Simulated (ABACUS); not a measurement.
# Band-structure run of GaN

GaN (F-43m, 2 atoms in the cell), computed with Kohn-Sham DFT of a periodic cell, PBE, SG15 ONCV 1.2 PBE, no spin polarisation (ABACUS 3.10.1).

The structure derives from a Materials Project entry. It belongs to a series of runs on one base structure; here: bands on the converged density.

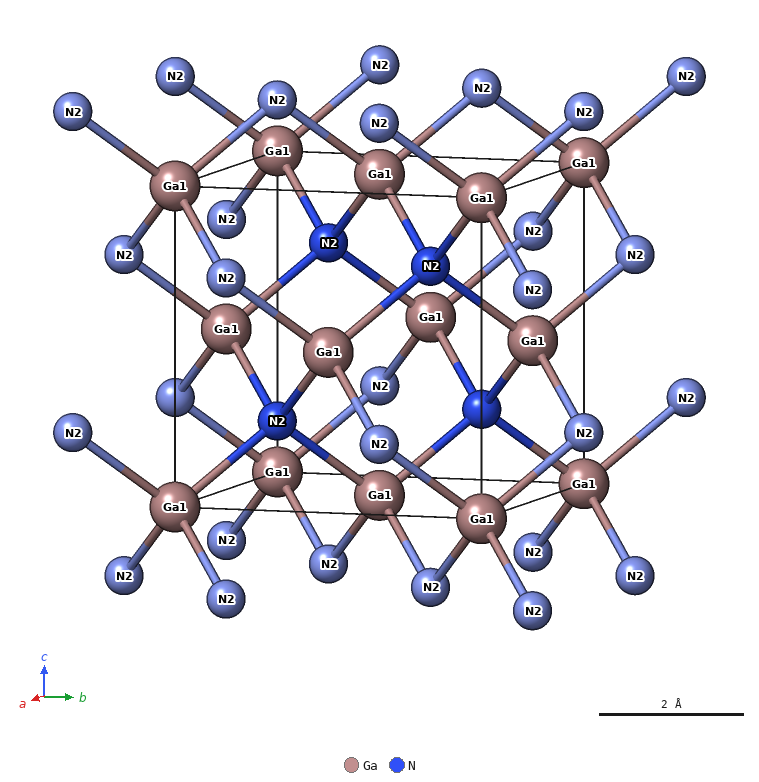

**Figure 1.** The input geometry (ball-and-stick view of the cell 4 times as large as that of the calculation, set on its symmetry axes, seen slightly off an axis; neighbours outside the cell are drawn fainter; atoms are numbered from 1 in the order of the input). Near neighbours in the crystal (not all of them lie inside the picture): Ga has 4 N at 1.95 Å; N has 4 Ga at 1.95 Å.

Input:
```
INPUT_PARAMETERS
suffix              GaN
calculation         nscf
basis_type          lcao
pseudo_dir          ./
orbital_dir         ./
symmetry            -1
dft_functional      pbe
ecutwfc             100.0
pseudo_rcut         10
nspin               1
nbands              19
ks_solver           genelpa
smearing_method     fd
smearing_sigma      0.00367493
scf_thr             1e-07
scf_nmax            100
mixing_type         broyden
mixing_beta         0.7
init_chg            file
out_band            1
```

File STRU:
```
ATOMIC_SPECIES
Ga 69.7230 Ga_ONCV_PBE-1.2.upf
N 14.0070 N_ONCV_PBE-1.2.upf

NUMERICAL_ORBITAL
Ga_confined-atom_8au_2s2p2d.orb
N_confined-atom_6au_2s2p1d.orb

LATTICE_CONSTANT
1.8897261246

LATTICE_VECTORS
0.0000000000 2.2535006075 2.2535006075
2.2535006075 0.0000000000 2.2535006075
2.2535006075 2.2535006075 0.0000000000

ATOMIC_POSITIONS
Cartesian

Ga
0.0
1
0.0000000000 0.0000000000 0.0000000000 1 1 1

N
0.0
1
1.1267503038 1.1267503038 1.1267503038 1 1 1
```

File KPT:
```
K_POINTS
12
Line
0.00000000 0.00000000 0.00000000 10 // G
0.50000000 0.00000000 0.50000000 10 // X
0.50000000 0.25000000 0.75000000 10 // W
0.37500000 0.37500000 0.75000000 10 // K
0.00000000 0.00000000 0.00000000 10 // G
0.50000000 0.50000000 0.50000000 10 // L
0.62500000 0.25000000 0.62500000 10 // U
0.50000000 0.25000000 0.75000000 10 // W
0.50000000 0.50000000 0.50000000 10 // L
0.37500000 0.37500000 0.75000000 1 // K
0.62500000 0.25000000 0.62500000 10 // U
0.50000000 0.00000000 0.50000000 1 // X
```

Hardware: 4 threads of AMD EPYC (Zen 5), 16 GiB of memory available, shared host.

Launched with:
```bash
OMP_NUM_THREADS=1 mpirun -np 4 abacus > log
```

Log:
```
ABACUS v3.10.1

               Atomic-orbital Based Ab-initio Computation at UStc

 ------------------------------------------------------------------------------------

 READING GENERAL INFORMATION
                           global_out_dir = OUT.GaN/
                           global_in_card = INPUT
                               pseudo_dir = ./
                              orbital_dir = ./
                                    DSIZE = 4
                                    GSIZE = 1

 READING UNITCELL INFORMATION
                                    ntype = 2
                  lattice constant (Bohr) = 1.88973
              lattice constant (Angstrom) = 1

 READING ATOM TYPE 1
                               atom label = Ga
                      L=0, number of zeta = 2
                      L=1, number of zeta = 2
                      L=2, number of zeta = 2
             number of atom for this type = 1

 READING ATOM TYPE 2
                               atom label = N
                      L=0, number of zeta = 2
                      L=1, number of zeta = 2
                      L=2, number of zeta = 1
             number of atom for this type = 1

                        TOTAL ATOM NUMBER = 2
CARTESIAN COORDINATES ( UNIT =       1.889726124600 Bohr ).
    atom                   x                   y                   z     mag                  vx                  vy                  vz
tauc_Ga1            0.0000000000        0.0000000000        0.0000000000  0.0000        0.0000000000        0.0000000000        0.0000000000
tauc_N1            1.1267503038        1.1267503038        1.1267503038  0.0000        0.0000000000        0.0000000000        0.0000000000

                          Volume (Bohr^3) = 154.454
                             Volume (A^3) = 22.8877

 Lattice vectors: (Cartesian coordinate: in unit of a_0)
                   +0             +2.2535             +2.2535
              +2.2535                  +0             +2.2535
              +2.2535             +2.2535                  +0
 Reciprocal vectors: (Cartesian coordinate: in unit of 2 pi/a_0)
            -0.221877           +0.221877           +0.221877
            +0.221877           -0.221877           +0.221877
            +0.221877           +0.221877           -0.221877
 The esolver type has been set to : ksdft_lcao

                PAO radial cut off (Bohr) = 10

 Read in pseudopotential file is Ga_ONCV_PBE-1.2.upf
                     pseudopotential type = NC
          exchange-correlation functional = PBE
                 nonlocal core correction = 0
                        valence electrons = 13
                                     lmax = 2
                           number of zeta = 0
                     number of projectors = 6
                           L of projector = 0
                           L of projector = 0
                           L of projector = 1
                           L of projector = 1
                           L of projector = 2
                           L of projector = 2
                PAO radial cut off (Bohr) = 10

 Read in pseudopotential file is N_ONCV_PBE-1.2.upf
                     pseudopotential type = NC
          exchange-correlation functional = PBE
                 nonlocal core correction = 0
                        valence electrons = 5
                                     lmax = 1
                           number of zeta = 0
                     number of projectors = 4
                           L of projector = 0
                           L of projector = 0
                           L of projector = 1
                           L of projector = 1
     initial pseudo atomic orbital number = 0

 SETUP THE ELECTRONS NUMBER
            electron number of element Ga = 13
      total electron number of element Ga = 13
             electron number of element N = 5
       total electron number of element N = 5
            AUTOSET number of electrons:  = 18
                           occupied bands = 9
                                   NLOCAL = 31
                                   NBANDS = 19
                                   NBANDS = 19
                                   NLOCAL = 31

%%%%%%%%%%%%%%%%%%%%%%%%%%%%%%%%%%%%%%%%%%%%%%%%%%%%%%%%%%%%%%%%%%%%%%%%%%%%%%%%%%%%%%%%%%%%%%%%%%%%%%%%%%
 Warning: the number of valence electrons in pseudopotential > 3 for Ga: [Ar] 3d10 4s2 4p1
 Pseudopotentials with additional electrons can yield (more) accurate outcomes, but may be less efficient.
 If you're confident that your chosen pseudopotential is appropriate, you can safely ignore this warning.
%%%%%%%%%%%%%%%%%%%%%%%%%%%%%%%%%%%%%%%%%%%%%%%%%%%%%%%%%%%%%%%%%%%%%%%%%%%%%%%%%%%%%%%%%%%%%%%%%%%%%%%%%%

 SETUP THE PLANE WAVE BASIS
 energy cutoff for charge/potential (unit:Ry) = 400
            fft grid for charge/potential = [ 40, 40, 40 ]
                        fft grid division = [ 5, 5, 5 ]
        big fft grid for charge/potential = [ 8, 8, 8 ]
                                     nbxx = 128
                                     nrxx = 16000

 SETUP PLANE WAVES FOR CHARGE/POTENTIAL
                    number of plane waves = 20827
                         number of sticks = 1003

 PARALLEL PW FOR CHARGE/POTENTIAL
     PROC   COLUMNS(POT)             PW
        1            251           5208
        2            251           5208
        3            251           5206
        4            250           5205
 --------------- sum -------------------
        4           1003          20827
                            number of |g| = 244
                                  max |g| = 35.9867
                                  min |g| = 0.393835

----------- Double Check Mixing Parameters Begin ------------
mixing_type: broyden
mixing_beta: 0.7
mixing_gg0: 1
mixing_gg0_min: 0.1
mixing_ndim: 8
----------- Double Check Mixing Parameters End ------------

 SETUP K-POINTS
                                    nspin = 1
                                   nkstot = 102
K-POINTS DIRECT COORDINATES
 KPOINTS    DIRECT_X    DIRECT_Y    DIRECT_Z  WEIGHT
       1  0.00000000  0.00000000  0.00000000  1.0000
       2  0.05000000  0.00000000  0.05000000  1.0000
       3  0.10000000  0.00000000  0.10000000  1.0000
       4  0.15000000  0.00000000  0.15000000  1.0000
       5  0.20000000  0.00000000  0.20000000  1.0000
       6  0.25000000  0.00000000  0.25000000  1.0000
       7  0.30000000  0.00000000  0.30000000  1.0000
       8  0.35000000  0.00000000  0.35000000  1.0000
       9  0.40000000  0.00000000  0.40000000  1.0000
      10  0.45000000  0.00000000  0.45000000  1.0000
      11  0.50000000  0.00000000  0.50000000  1.0000
      12  0.50000000  0.02500000  0.52500000  1.0000
      13  0.50000000  0.05000000  0.55000000  1.0000
      14  0.50000000  0.07500000  0.57500000  1.0000
      15  0.50000000  0.10000000  0.60000000  1.0000
      16  0.50000000  0.12500000  0.62500000  1.0000
      17  0.50000000  0.15000000  0.65000000  1.0000
      18  0.50000000  0.17500000  0.67500000  1.0000
      19  0.50000000  0.20000000  0.70000000  1.0000
      20  0.50000000  0.22500000  0.72500000  1.0000
      21  0.50000000  0.25000000  0.75000000  1.0000
      22  0.48750000  0.26250000  0.75000000  1.0000
      23  0.47500000  0.27500000  0.75000000  1.0000
      24  0.46250000  0.28750000  0.75000000  1.0000
      25  0.45000000  0.30000000  0.75000000  1.0000
      26  0.43750000  0.31250000  0.75000000  1.0000
      27  0.42500000  0.32500000  0.75000000  1.0000
      28  0.41250000  0.33750000  0.75000000  1.0000
      29  0.40000000  0.35000000  0.75000000  1.0000
      30  0.38750000  0.36250000  0.75000000  1.0000
[... 72 further k points ...]

           k-point number in this process = 102
       minimum distributed K point number = 102

[... K-POINTS CARTESIAN COORDINATES: 102 rows ...]

[... K-POINTS DIRECT COORDINATES: 102 rows ...]

 SETUP PLANE WAVES FOR WAVE FUNCTIONS
     energy cutoff for wavefunc (unit:Ry) = 100
              fft grid for wave functions = [ 40, 40, 40 ]
                    number of plane waves = 3287
                         number of sticks = 295

 PARALLEL PW FOR WAVE FUNCTIONS
     PROC   COLUMNS(POT)             PW
        1             74            823
        2             73            821
        3             74            821
        4             74            822
 --------------- sum -------------------
        4            295           3287

 SET NONLOCAL PSEUDOPOTENTIAL PROJECTORS
 SET NONLOCAL PSEUDOPOTENTIAL PROJECTORS
 max number of nonlocal projetors among all species is 6

 -------------------------------------------
 NONSELF-CONSISTENT
 -------------------------------------------

 SETUP SEARCHING RADIUS FOR PROGRAM TO SEARCH ADJACENT ATOMS
                  longest orb rcut (Bohr) = 8
   longest nonlocal projector rcut (Bohr) = 2.5
                     search radius (Bohr) = 21
              searching radius is (Bohr)) = 21
         searching radius unit is (Bohr)) = 1.89
                         PeriodicBoundary = 1
                        Radius(unit:lat0) = 11.1
                                   glayer = [ 6, 6, 6 ]
                             glayer_minus = [ 5, 5, 5 ]

Find the coordinate range of the input atom(unit:lat0).
                                  min_tau = [ -22.5, -22.5, -22.5 ]
                                  max_tau = [ 23.7, 23.7, 23.7 ]
                                BoxNumber = [ 11, 11, 11 ]

 SETUP EXTENDED REAL SPACE GRID FOR GRID INTEGRATION
                          real space grid = [ 40, 40, 40 ]
                 big cell numbers in grid = [ 8, 8, 8 ]
             meshcell numbers in big cell = [ 5, 5, 5 ]
                        extended fft grid = [ 14, 14, 14 ]
                dimension of extened grid = [ 37, 37, 37 ]
                            UnitCellTotal = 125
              Atom number in sub-FFT-grid = 2
    Local orbitals number in sub-FFT-grid = 31
                                ParaV.nnr = 43192
                                 init_chg = file
 try to read charge from file
 Read in the charge density: OUT.GaN//GaN-CHARGE-DENSITY.restart

 LCAO ALGORITHM --------------- ION=   1  ELEC=   1--------------------------------
[... levels at 102 k points of this process ...]

 Density error is 0.00000000000
----------------------------------------------------------
     Energy           Rydberg                 eV
----------------------------------------------------------
 E_KohnSham     -151.2639022447      -2058.0509722434
 E_KS(sigma->0) -151.2639022447      -2058.0509722433
 E_Harris       -151.2639022447      -2058.0509722434
 E_band         0.7876510101         10.7165417733
 E_one_elec     -53.6415299911       -729.8304573166
 E_Hartree      42.3223229893        575.8247452504
 E_xc           -23.2703781267       -316.6097371377
 E_Ewald        -116.6743171162      -1587.4355230393
 E_entropy(-TS) -0.0000000000        -0.0000000002
 E_descf        0.0000000000         0.0000000000
 E_exx          0.0000000000         0.0000000000
 E_Fermi        0.8674601465         11.8024007809
----------------------------------------------------------

 charge density convergence is achieved
 final etot is -2058.0509722 eV
 EFERMI = 11.802400781 eV

 STATE ENERGY(eV) AND OCCUPATIONS    NSPIN == 1
 1/102 kpoint (Cartesian) = 0.0000 0.0000 0.0000 (668 pws)
       1       -5.17523      0.0196078
       2       -2.99938      0.0196078
       3       -2.99938      0.0196078
       4       -2.99938      0.0196078
       5       -2.68531      0.0196078
       6       -2.68531      0.0196078
       7        10.7458      0.0196078
       8        10.7458      0.0196078
       9        10.7458      0.0196078
      10        12.7993    4.30056e-11
      11        21.0856    4.56238e-83
      12        21.0856    4.56238e-83
      13        21.0856    4.56238e-83
      14        30.4534        0.00000
      15        30.4534        0.00000
      16        30.5506        0.00000
      17        31.4171        0.00000
      18        31.4171        0.00000
      19        31.4171        0.00000

 2/102 kpoint (Cartesian) = 0.0000 0.022188 0.0000 (670 pws)
       1       -5.18041      0.0196078
       2       -2.99299      0.0196078
       3       -2.99299      0.0196078
       4       -2.98942      0.0196078
       5       -2.68815      0.0196078
       6       -2.68345      0.0196078
       7        10.3804      0.0196078
       8        10.6605      0.0196078
       9        10.6605      0.0196078
      10        13.1614    3.07859e-14
      11        20.8525    4.82978e-81
      12        21.1823    6.60031e-84
      13        21.1823    6.60031e-84
      14        28.8334        0.00000
      15        30.2992        0.00000
      16        30.5193        0.00000
      17        31.6622        0.00000
      18        31.6622        0.00000
      19        32.8892        0.00000

 3/102 kpoint (Cartesian) = 0.0000 0.044375 0.0000 (666 pws)
       1       -5.09432      0.0196078
       2       -2.97426      0.0196078
       3       -2.97426      0.0196078
       4       -2.95718      0.0196078
       5       -2.69495      0.0196078
       6       -2.67806      0.0196078
       7        9.65081      0.0196078
       8        10.4202      0.0196078
       9        10.4202      0.0196078
      10        13.8884    1.49313e-20
      11        20.2485    8.51608e-76
      12        21.4581    2.65747e-86
      13        21.4581    2.65747e-86
      14        26.8545        0.00000
      15        30.7185        0.00000
      16        30.9551        0.00000
      17        32.3743        0.00000
      18        32.3743        0.00000
      19        34.3915        0.00000

 4/102 kpoint (Cartesian) = 0.0000 0.066563 0.0000 (663 pws)
       1       -4.94330      0.0196078
       2       -2.94449      0.0196078
       3       -2.94449      0.0196078
       4       -2.89759      0.0196078
       5       -2.69633      0.0196078
       6       -2.66967      0.0196078
       7        8.85058      0.0196078
       8        10.0650      0.0196078
       9        10.0650      0.0196078
      10        14.6383    4.56963e-27
      11        19.4759    4.37526e-69
      12        21.8747        0.00000
      13        21.8747        0.00000
      14        25.0681        0.00000
      15        31.0551        0.00000
      16        32.1068        0.00000
      17        33.4770        0.00000
      18        33.4770        0.00000
      19        35.6369        0.00000

 5/102 kpoint (Cartesian) = 0.0000 0.088751 0.0000 (659 pws)
       1       -4.76370      0.0196078
       2       -2.90584      0.0196078
       3       -2.90584      0.0196078
       4       -2.83478      0.0196078
       5       -2.65912      0.0196078
       6       -2.64421      0.0196078
       7        8.05066      0.0196078
       8        9.64586      0.0196078
       9        9.64586      0.0196078
      10        15.2350    2.99803e-32
      11        18.7195    1.62632e-62
      12        22.3817        0.00000
      13        22.3817        0.00000
      14        23.6479        0.00000
      15        31.5364        0.00000
      16        33.2894        0.00000
      17        34.8433        0.00000
      18        34.8433        0.00000
      19        36.8653        0.00000

 6/102 kpoint (Cartesian) = 0.0000 0.11094 0.0000 (656 pws)
       1       -4.59176      0.0196078
       2       -2.86144      0.0196078
       3       -2.86144      0.0196078
       4       -2.82629      0.0196078
       5       -2.64745      0.0196078
       6       -2.45391      0.0196078
       7        7.26669      0.0196078
       8        9.21240      0.0196078
       9        9.21240      0.0196078
      10        15.4890    1.86510e-34
      11        18.1547    1.30819e-57
      12        22.6979        0.00000
      13        22.9313        0.00000
      14        22.9313        0.00000
      15        32.1729        0.00000
      16        34.0577        0.00000
      17        36.3294        0.00000
      18        36.3294        0.00000
      19        38.4949        0.00000

[... levels at 96 further k points ...]

 --------------------------------------------
 !FINAL_ETOT_IS -2058.050972243429 eV
 --------------------------------------------

 Output bands in file: OUT.GaN/BANDS_1.dat
```

Standard output:
```
ABACUS v3.10.1

               Atomic-orbital Based Ab-initio Computation at UStc

%%%%%%%%%%%%%%%%%%%%%%%%%%%%%%%%%%%%%%%%%%%%%%%%%%%%%%%%%%%%%%%%%%%%%%%%%%%%%%%%%%%%%%%%%%%%%%%%%%%%%%%%%
 Warning: the number of valence electrons in pseudopotential > 3 for Ga: [Ar] 3d10 4s2 4p1
 Pseudopotentials with additional electrons can yield (more) accurate outcomes, but may be less efficient.
 If you're confident that your chosen pseudopotential is appropriate, you can safely ignore this warning.
%%%%%%%%%%%%%%%%%%%%%%%%%%%%%%%%%%%%%%%%%%%%%%%%%%%%%%%%%%%%%%%%%%%%%%%%%%%%%%%%%%%%%%%%%%%%%%%%%%%%%%%%%

 UNIFORM GRID DIM        : 40 * 40 * 40
 UNIFORM GRID DIM(BIG)   : 8 * 8 * 8
 ---------------------------------------------------------
 ---------------------------------------------------------
 SPIN    KPOINTS         PROCESSORS  THREADS     NBASE
 1       102             4           4           31
 ---------------------------------------------------------
 Use Systematically Improvable Atomic bases
 ---------------------------------------------------------
 ELEMENT ORBITALS        NBASE       NATOM       XC
 Ga      2s2p2d-8au      18          1
 N       2s2p1d-6au      13          1
 ---------------------------------------------------------
 Initial plane wave basis and FFT box
 ---------------------------------------------------------
 -------------------------------------------
 NONSELF-CONSISTENT :
 -------------------------------------------
 START CHARGE      : file
 ITER       ETOT/eV          EDIFF/eV         DRHO     TIME/s
 GE1     -2.05805097e+03   0.00000000e+00   0.0000e+00   0.21
```

Summary:

- outcome: converged
- space group (tolerance 0.01 Å): F-43m (216)
- electrons treated: 18
- Fermi energy of the self-consistent step: 11.920 eV
- gap on the band path: 2.05 eV
- peak memory: 0.36 GiB

Points of doubt noted for this run: home made orbitals.
